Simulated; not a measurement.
# Single-point calculation of CaSb₂

The run: single-point calculation of CaSb₂ (P2₁/m, 6 atoms in the cell). Method and program: DFT PBE, spin-orbit coupling, plane waves, PAW; levels and slopes on a dense k mesh at the converged density.

The structure derives from a Materials Project entry. Figures and captions count atoms from 1; the log counts them from 0 in places.

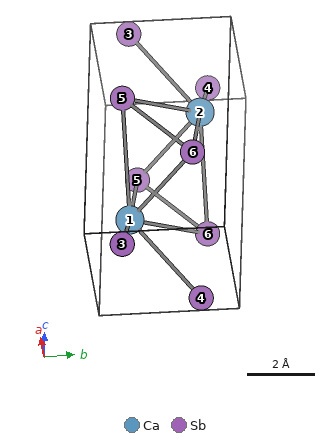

**Figure 1.** The structure as given in the input (ball-and-stick view of the cell of the calculation, seen at an oblique angle; atoms are numbered from 1 in the order of the input).

### Input
```yaml
crystal:
  lattice:
    - [4.6967320623, 0.0, 0.0]
    - [0.0, 4.27080391, 0.0]
    - [-2.0292980619, 0.0, 8.7693030101]
  atoms:
    - { symbol: Ca, position: [0.40928765, 0.25, 0.28778246] }
    - { symbol: Ca, position: [0.59071235, 0.75, 0.71221754] }
    - { symbol: Sb, position: [0.80039167, 0.25, 0.01947314] }
    - { symbol: Sb, position: [0.19960833, 0.75, 0.98052686] }
    - { symbol: Sb, position: [0.0499896, 0.25, 0.61697171] }
    - { symbol: Sb, position: [0.9500104, 0.75, 0.38302829] }
basis:
  ecutwfc: 420
kpoints:
  mp_grid: { grid: [10, 10, 6] }
hamiltonian:
  xc: pbe
scf:
  occupations: { method: gaussian, width: 0.05 }
output:
  forces: true
  eigenvalues: true
  eigenstates:
    nscf_kmesh: { grid: [20, 22, 12] }
    top_band: c12
    de_dk: true
    localisation: true
  stress: true
checkpoint:
  write: ck
  compress: false
  write_wavefunctions: false
  write_every: 100000
magnetization:
  noncollinear: true
  spin_orbit: true
```

Run as:
```bash
dft run input.yaml --threads 4 --pin off --max-ram 10240MiB --backend cpu --events-out ev --progress --plain --runs-dir out
```

### Log
```
Engine: dft, x86_64-unknown-linux-gnu
Pseudopotentials: kind: paw_fr
Pseudopotential: Ca, paw_fr, valence charge 10, recommended cutoff 420 eV (normal), Ca.paw#standard-fr
Pseudopotential: Sb, paw_fr, valence charge 15, recommended cutoff 420 eV (normal), Sb.paw#standard-fr
Functional definition: PBE
  parameter kappa = 0.804
  parameter beta = 0.06672455060314922
  exchange = pbe_x(kappa = kappa, mu = beta*pi^2/3)
  correlation = pbe_c(beta = beta)
non-collinear run that drives no moment, with spin-orbit: no starting moment large enough to seed its density (crystal.atoms[].spin), no starting occupations that ask for one, no magnetisation constraint and no magnetic field, so the semilocal B_xc is pinned to zero
Crystal: 6 atoms, lattice volume = 175.902 Å³
Basis set: ecut = 420 eV, 3437 PW (Γ), exchange–correlation on 64×60×128 points (8 copies of the dense FFT grid, shifted against one another)
Bands: 96, of which v1, the nominal top of the filled ones, is band 80 counted from 1 (79 counted from 0)
Symmetry: 4 space group operations + 4 with time reversal
Magnetic group: BNS 11.51 (UNI 58), of the structure as read, at distance tolerance 5.6e-5 Å
k-points: 192 of 600
Projection manifold: j_resolved (fully-relativistic pseudo-atomic orbitals)
Non-local potential: Ca, projectors of the file, l = 0: 3, l = 1: 4, l = 2: 4
Non-local potential: Sb, projectors of the file, l = 0: 2, l = 1: 4, l = 2: 4, l = 3: 4
PAW form: soft (Blöchl's): semilocal exchange-correlation on the pseudo side does not see the compensation charge
PAW one-centre angular grid: Ca, 110 points (default); XC on 64 Gauss nodes
PAW one-centre angular grid: Sb, 590 points (default); XC on 96 Gauss nodes
Initial density: superposition of atomic densities (chi_scale 0.1, normalization cell, long waves kept (reshape's long-wave potential 0.17 eV rms))
Initial wavefunctions: pseudopotential atomic-orbital guess
Functional: x = pbe(κ = 0.804, μ = 0.2195149727645171), c = pbe(β = 0.06672455060314922)
SCF iter   1: F=—  HF=-29588.791937 eV  |F-HF|=—  |Δ(HF+E_count)|=         —  Δρ=5.38e-2  dr2=1.69e1  dr2_m=0.00e0 (ungated)  ethr=3.10e-3  |M|=0.00e0 ∫|m|=0.00e0 μB  |m|>n=0.0e0 m-floor=0.0e0 τ_xc=0.0e0  β_m=0.30  ⟨swp⟩=11.7  Hψ=52817  notcnv=0  defer=88
preconditioner: auto → Kerker (q_TF=auto, 2.393 Å⁻¹)  [metal: Δε(μ)=0.006 eV  Ē_g=5.497 eV  σ=0.050 eV  W_gap=0.06  n_scr=44 (ndim 8)  ℏωp=13.7 eV  f_vac=0.000  D(μ)=3.30/eV (n_scr^D=18)]
spin=Noncollinear: Kerker preconditioning applied to the charge; magnetization (m_x, m_y, m_z) channels mix plain (no charge-response kernel on spin).
SCF iter   2: F=—  HF=-29586.662913 eV  |F-HF|=—  |Δ(HF+E_count)|=    2.13e0  Δρ=3.12e-2  dr2=6.51e0  dr2_m=0.00e0 (ungated)  ethr=3.10e-3  |M|=0.00e0 ∫|m|=0.00e0 μB  |m|>n=0.0e0 m-floor=0.0e0 τ_xc=0.0e0  β_m=0.49  ⟨swp⟩=3.4  Hψ=16543  notcnv=0  defer=1914
SCF iter   3: F=—  HF=-29585.371876 eV  |F-HF|=—  |Δ(HF+E_count)|=    1.29e0  Δρ=1.12e-2  dr2=1.17e0  dr2_m=0.00e0 (ungated)  ethr=3.10e-3  |M|=0.00e0 ∫|m|=0.00e0 μB  |m|>n=0.0e0 m-floor=0.0e0 τ_xc=0.0e0  β_m=0.64  ⟨swp⟩=4.8  Hψ=19989  notcnv=0  defer=1972
SCF iter   4: F=—  HF=-29585.117452 eV  |F-HF|=—  |Δ(HF+E_count)|=   2.54e-1  Δρ=4.74e-3  dr2=9.69e-2  dr2_m=0.00e0 (ungated)  ethr=1.46e-3  |M|=0.00e0 ∫|m|=0.00e0 μB  |m|>n=0.0e0 m-floor=0.0e0 τ_xc=0.0e0  β_m=0.82  ⟨swp⟩=3.8  Hψ=13364  notcnv=0  defer=1922
SCF iter   5: F=—  HF=-29585.099757 eV  |F-HF|=—  |Δ(HF+E_count)|=   1.77e-2  Δρ=1.61e-3  dr2=1.86e-2  dr2_m=0.00e0 (ungated)  ethr=1.21e-4  |M|=0.00e0 ∫|m|=0.00e0 μB  |m|>n=0.0e0 m-floor=0.0e0 τ_xc=0.0e0  β_m=0.90  ⟨swp⟩=2.6  Hψ=12202  notcnv=0  defer=1946
SCF iter   6: F=—  HF=-29585.097395 eV  |F-HF|=—  |Δ(HF+E_count)|=   2.36e-3  Δρ=7.46e-4  dr2=3.58e-3  dr2_m=0.00e0 (ungated)  ethr=2.32e-5  |M|=0.00e0 ∫|m|=0.00e0 μB  |m|>n=0.0e0 m-floor=0.0e0 τ_xc=0.0e0  β_m=0.95  ⟨swp⟩=3.0  Hψ=16904  notcnv=0  defer=1946
SCF iter   7: F=—  HF=-29585.096743 eV  |F-HF|=—  |Δ(HF+E_count)|=   6.52e-4  Δρ=2.24e-4  dr2=2.96e-4  dr2_m=0.00e0 (ungated)  ethr=4.47e-6  |M|=0.00e0 ∫|m|=0.00e0 μB  |m|>n=0.0e0 m-floor=0.0e0 τ_xc=0.0e0  β_m=0.98  ⟨swp⟩=2.0  Hψ=9728  notcnv=0  defer=1946
SCF iter   8: F=—  HF=-29585.096695 eV  |F-HF|=—  |Δ(HF+E_count)|=   4.85e-5  Δρ=8.06e-5  dr2=2.87e-5  dr2_m=0.00e0 (ungated)  ethr=3.70e-7  |M|=0.00e0 ∫|m|=0.00e0 μB  |m|>n=0.0e0 m-floor=0.0e0 τ_xc=0.0e0  β_m=0.99  ⟨swp⟩=2.0  Hψ=10314  notcnv=0  defer=1946
SCF iter   9: F=—  HF=-29585.096692 eV  |F-HF|=—  |Δ(HF+E_count)|=   3.13e-6  Δρ=3.20e-5  dr2=4.76e-6  dr2_m=0.00e0 (ungated)  ethr=3.59e-8  |M|=0.00e0 ∫|m|=0.00e0 μB  |m|>n=0.0e0 m-floor=0.0e0 τ_xc=0.0e0  β_m=0.99  ⟨swp⟩=2.6  Hψ=15003  notcnv=0  defer=1946
SCF iter  10: F=—  HF=-29585.096771 eV  |F-HF|=—  |Δ(HF+E_count)|=   7.90e-5  Δρ=1.34e-5  dr2=8.23e-7  dr2_m=0.00e0 (ungated)  ethr=5.95e-9  |M|=0.00e0 ∫|m|=0.00e0 μB  |m|>n=0.0e0 m-floor=0.0e0 τ_xc=0.0e0  β_m=1.00  ⟨swp⟩=2.1  Hψ=13706  notcnv=0  defer=1946
SCF iter  11: F=—  HF=-29585.096771 eV  |F-HF|=—  |Δ(HF+E_count)|=   1.57e-7  Δρ=3.50e-6  dr2=2.89e-8  dr2_m=0.00e0 (ungated)  ethr=1.03e-9  |M|=0.00e0 ∫|m|=0.00e0 μB  |m|>n=0.0e0 m-floor=0.0e0 τ_xc=0.0e0  β_m=1.00  ⟨swp⟩=2.0  Hψ=11724  notcnv=0  defer=1946
SCF iter  12: F=—  HF=-29585.096771 eV  |F-HF|=—  |Δ(HF+E_count)|=   4.63e-9  Δρ=1.09e-6  dr2=2.83e-9  dr2_m=0.00e0 (ungated)  ethr=3.61e-11  |M|=0.00e0 ∫|m|=0.00e0 μB  |m|>n=0.0e0 m-floor=0.0e0 τ_xc=0.0e0  β_m=1.00  ⟨swp⟩=2.0  Hψ=13873  notcnv=0  defer=1946
SCF iter  13: F=—  HF=-29585.096771 eV  |F-HF|=—  |Δ(HF+E_count)|=  7.49e-10  Δρ=3.64e-7  dr2=3.13e-10  dr2_m=0.00e0 (ungated)  ethr=3.53e-12  |M|=0.00e0 ∫|m|=0.00e0 μB  |m|>n=0.0e0 m-floor=0.0e0 τ_xc=0.0e0  β_m=1.00  ⟨swp⟩=2.3  Hψ=13181  notcnv=0  defer=1946
SCF iter  14: F=—  HF=-29585.096771 eV  |F-HF|=—  |Δ(HF+E_count)|=  2.91e-11  Δρ=1.03e-7  dr2=2.16e-11  dr2_m=0.00e0 (ungated)  ethr=1.00e-12  |M|=0.00e0 ∫|m|=0.00e0 μB  |m|>n=0.0e0 m-floor=0.0e0 τ_xc=0.0e0  β_m=1.00  ⟨swp⟩=2.6  Hψ=14330  notcnv=0  defer=1946
SCF iter  15: F=-29585.096771 eV  HF=-29585.096771 eV  |F-HF|=3.64e-12  |Δ(HF+E_count)|=  3.64e-12  Δρ=3.23e-8  dr2=2.02e-12  dr2_m=0.00e0 (ungated)  ethr=1.00e-12  |M|=0.00e0 ∫|m|=0.00e0 μB  |m|>n=0.0e0 m-floor=0.0e0 τ_xc=0.0e0  ⟨swp⟩=17.4  Hψ=57701  notcnv=0
SCF 1 converged in 15 iterations: F = -29585.096771 eV  dr2 = 2.02e-12
  greatest PAW one-centre occupation: 0.995 electrons in one spin orbital (limit 2), on the Sb atom at site 3 (counted from 0), in its partial waves of l = 2
```

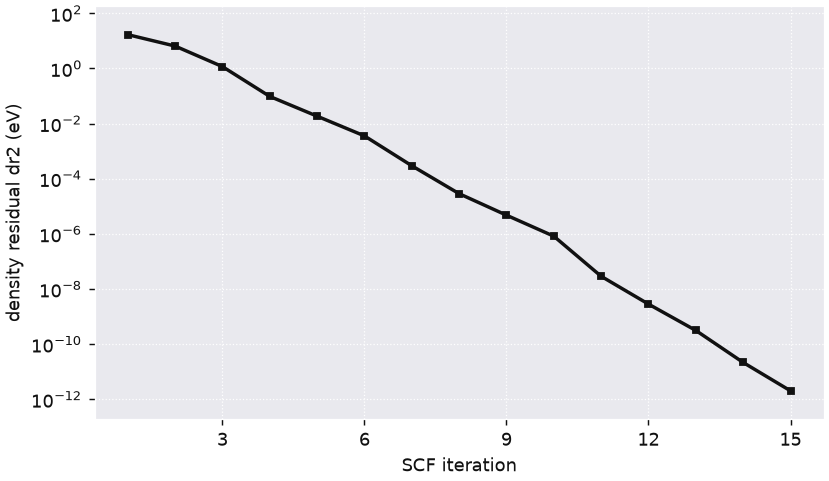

**Figure 2.** Convergence of the self-consistent field: density residual dr2 against the SCF iteration. The residual falls at every step.

```
NSCF: frozen V_eff on 1464 k-points
SCF converged after 15 iterations
Magnetization: |M| = 0.0000 μB,  M = (+0.0000, +0.0000, +0.0000) μB
Absolute magnetization: 0.0000 μB (∫|m|)
  site 0: m = (+0.0000, +0.0000, +0.0000) μB, |m| = 0.0000 μB  (R = 1.35 Å)
  site 1: m = (+0.0000, +0.0000, +0.0000) μB, |m| = 0.0000 μB  (R = 1.35 Å)
  site 2: m = (+0.0000, +0.0000, +0.0000) μB, |m| = 0.0000 μB  (R = 1.20 Å)
  site 3: m = (+0.0000, +0.0000, +0.0000) μB, |m| = 0.0000 μB  (R = 1.20 Å)
  site 4: m = (+0.0000, +0.0000, +0.0000) μB, |m| = 0.0000 μB  (R = 1.22 Å)
  site 5: m = (+0.0000, +0.0000, +0.0000) μB, |m| = 0.0000 μB  (R = 1.22 Å)
Free energy (F): -29585.096771 eV
Harris-Foulkes:  -29585.096771 eV  (|F-HF|=3.64e-12)
Internal energy: -29585.094817 eV  (E = F + TS)
E sigma→0 (E₀):  -29585.095794 eV
Entropy (-TS):   -0.001954 eV (-0.326 meV/atom)
Fermi energy:    9.624826 eV
--- Per-component energies (eV) ---
  E_band       = -946.682206
  E_kinetic    = 1386.151995
  E_local      = -7923.558785  (includes V_loc(G=0)·N_el)
  E_nonlocal   = 1578.624943
  E_hartree    = 3426.263215
  E_xc         = -830.166790
  E_vxc        = -729.626191  (∫ρ·V_xc dr)
  E_paw        = -20030.550870  (= ΣΔE_a)
  E_vpaw       = -2110.800598  (= ΣTr[D̂ρ^β])
  E_aug_tail   = -0.000019  (compensation charges beyond the density's cutoff)
  E_ewald      = -7191.858506
  E_smearing   = -0.001954  (= −TS)
  E_closure    = 0.000000  (closes the sum)
  Σ components = -29585.096771   (vs F -29585.096771, Δ=0.00e0)
--- Forces (eV/Å), atoms counted from 1 ---
  atom   1  Ca     0.00433719    -0.00000000     0.03660077
  atom   2  Ca    -0.00433719     0.00000000    -0.03660077
  atom   3  Sb    -0.30802082    -0.00000000    -0.01196950
  atom   4  Sb     0.30802082     0.00000000     0.01196950
  atom   5  Sb    -0.00862363    -0.00000000     0.17340741
  atom   6  Sb     0.00862363     0.00000000    -0.17340741
  max |Σ_I F_I| component: 5.55e-17 eV/Å
--- Stress (GPa, compression-positive) ---
        0.451527      -0.000000      -0.092752
       -0.000000       0.656012      -0.000000
       -0.092752      -0.000000      -0.130739
  P = ⅓ Tr σ = 0.3256 GPa (3.256 kbar)
--- Band table (eV; the first three rows and the last of 192) ---
  k-point 0: bands = ["-31.9833", "-31.9833", "-31.9819", "-31.9819", "-20.2596", "-20.2596", "-20.2209", "-20.2209", "-20.2124", "-20.2124", "-20.1609", "-20.1609", "-20.1165", "-20.1165", "-20.1118", "-20.1118", "-20.0845", "-20.0845", "-20.0773", "-20.0773", "-19.0536", "-19.0536", "-19.0054", "-19.0054", "-19.0019", "-19.0019", "-18.9456", "-18.9456", "-18.9144", "-18.9144", "-18.8979", "-18.8979", "-18.8788", "-18.8788", "-18.8586", "-18.8586", "-18.8583", "-18.8583", "-18.8464", "-18.8464", "-18.8425", "-18.8425", "-18.8114", "-18.8114", "-13.2637", "-13.2637", "-13.2530", "-13.2530", "-12.9068", "-12.9068", "-12.8931", "-12.8931", "-12.8583", "-12.8583", "-12.8526", "-12.8526", "-2.1268", "-2.1268", "-1.3115", "-1.3115", "1.2546", "1.2546", "3.1722", "3.1722", "6.1819", "6.1819", "6.3357", "6.3357", "6.7475", "6.7475", "7.0764", "7.0764", "7.0991", "7.0991", "7.4247", "7.4247", "9.0298", "9.0298", "9.8357", "9.8357", "9.9575", "9.9575", "10.6423", "10.6423", "10.7094", "10.7094", "10.8594", "10.8594", "11.8193", "11.8193", "12.0224", "12.0224", "12.3089", "12.3089", "12.5589", "12.5589"]
  k-point 1: bands = ["-31.9833", "-31.9833", "-31.9819", "-31.9819", "-20.2596", "-20.2596", "-20.2209", "-20.2209", "-20.2124", "-20.2124", "-20.1609", "-20.1609", "-20.1165", "-20.1165", "-20.1118", "-20.1118", "-20.0845", "-20.0845", "-20.0773", "-20.0773", "-19.0536", "-19.0536", "-19.0054", "-19.0054", "-19.0018", "-19.0018", "-18.9456", "-18.9456", "-18.9144", "-18.9144", "-18.8980", "-18.8980", "-18.8788", "-18.8788", "-18.8586", "-18.8586", "-18.8583", "-18.8583", "-18.8465", "-18.8465", "-18.8424", "-18.8424", "-18.8114", "-18.8114", "-13.2632", "-13.2632", "-13.2534", "-13.2534", "-12.9063", "-12.9063", "-12.8937", "-12.8937", "-12.8582", "-12.8582", "-12.8528", "-12.8528", "-2.0916", "-2.0916", "-1.3806", "-1.3806", "1.3472", "1.3472", "3.1478", "3.1478", "5.9132", "5.9132", "6.2072", "6.2072", "6.8085", "6.8085", "7.1020", "7.1020", "7.2605", "7.2605", "7.6131", "7.6131", "9.0247", "9.0247", "9.7517", "9.7517", "9.9164", "9.9164", "10.6947", "10.6947", "10.7677", "10.7677", "10.9922", "10.9922", "11.7611", "11.7611", "12.0957", "12.0957", "12.3009", "12.3009", "12.5044", "12.5044"]
  k-point 2: bands = ["-31.9832", "-31.9832", "-31.9819", "-31.9819", "-20.2596", "-20.2596", "-20.2209", "-20.2209", "-20.2124", "-20.2124", "-20.1609", "-20.1609", "-20.1165", "-20.1165", "-20.1118", "-20.1118", "-20.0845", "-20.0845", "-20.0773", "-20.0773", "-19.0535", "-19.0535", "-19.0056", "-19.0056", "-19.0017", "-19.0017", "-18.9456", "-18.9456", "-18.9144", "-18.9144", "-18.8980", "-18.8980", "-18.8788", "-18.8788", "-18.8586", "-18.8586", "-18.8583", "-18.8583", "-18.8467", "-18.8467", "-18.8423", "-18.8423", "-18.8114", "-18.8114", "-13.2623", "-13.2623", "-13.2543", "-13.2543", "-12.9050", "-12.9050", "-12.8948", "-12.8948", "-12.8578", "-12.8578", "-12.8533", "-12.8533", "-1.9967", "-1.9967", "-1.5381", "-1.5381", "1.5432", "1.5432", "3.0849", "3.0849", "5.4698", "5.4698", "6.1991", "6.1991", "6.8643", "6.8643", "7.1269", "7.1269", "7.2213", "7.2213", "8.1479", "8.1479", "8.8970", "8.8970", "9.8015", "9.8015", "9.8413", "9.8413", "10.6568", "10.6568", "10.8822", "10.8822", "11.1046", "11.1046", "11.8128", "11.8128", "12.2811", "12.2811", "12.3691", "12.3691", "12.4133", "12.4133"]
  k-point 191: bands = ["-31.9808", "-31.9808", "-31.9808", "-31.9808", "-20.2387", "-20.2387", "-20.2387", "-20.2387", "-20.1851", "-20.1851", "-20.1851", "-20.1851", "-20.1125", "-20.1125", "-20.1125", "-20.1125", "-20.0781", "-20.0781", "-20.0781", "-20.0781", "-19.0268", "-19.0268", "-19.0268", "-19.0268", "-18.9723", "-18.9723", "-18.9723", "-18.9723", "-18.9156", "-18.9156", "-18.9156", "-18.9156", "-18.8728", "-18.8728", "-18.8728", "-18.8728", "-18.8542", "-18.8542", "-18.8542", "-18.8542", "-18.8179", "-18.8179", "-18.8179", "-18.8179", "-13.2678", "-13.2678", "-13.2678", "-13.2678", "-12.9022", "-12.9022", "-12.9022", "-12.9022", "-12.8797", "-12.8797", "-12.8797", "-12.8797", "0.2044", "0.2044", "0.2044", "0.2044", "0.4838", "0.4838", "0.4838", "0.4838", "4.7254", "4.7254", "4.7254", "4.7254", "5.9593", "5.9593", "5.9593", "5.9593", "6.7479", "6.7479", "6.7479", "6.7479", "7.7002", "7.7002", "7.7002", "7.7002", "10.8318", "10.8318", "10.8318", "10.8318", "11.8773", "11.8773", "11.8773", "11.8773", "12.6664", "12.6664", "12.6664", "12.6664", "13.1273", "13.1273", "13.1273", "13.1273"]
--- Fermi surface from the table of eigenstates, both spin states counted (twice the sheets' area in a run without spin) ---
  How far the three rows differ hints at the mesh's error and does not bound it.
  reading                E - E_F (eV)   area (Å⁻²)  resistivity times mean free path along x, y, z (Ω·m²), under one mean free path over the surface
  by tetrahedra                0.0012        4.545  4.1988e-15  5.7423e-15  2.9669e-14
  by the states' slopes       -0.0105        5.453  3.9830e-15  4.4857e-15  1.8598e-14
  on every second point        0.0154        3.230  5.9910e-15  8.6907e-15  2.9251e-14
```

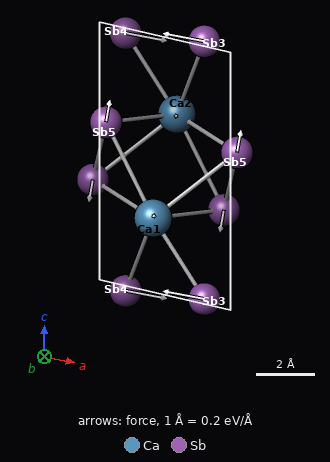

**Figure 3.** Forces on the atoms as white arrows (ball-and-stick view of the cell of the calculation, along the b axis; atoms are numbered from 1 in the order of the input). The largest act on Sb3, Sb4 (0.31 eV/Å); Sb5, Sb6 (0.17 eV/Å). The geometry is not a stationary point of this energy.

### Results in brief

```csv
quantity,value
outcome,converged
space group (tolerance 0.01 Å),P2₁/m (11)
electrons treated,80
free energy,−29585.0968 eV
Fermi energy,9.625 eV
net moment of the cell,0.00 μB
integrated absolute moment,0.00 μB
pressure,0.33 GPa
largest force (length of the vector),0.308 eV/Å
hardware,"4 threads of Intel Xeon @ 2.50GHz (Skylake/Cascade Lake), 64 GiB of memory available, shared host"
wall time,28 min (CPU time 1.9 h)
peak memory,6.4 GiB
```
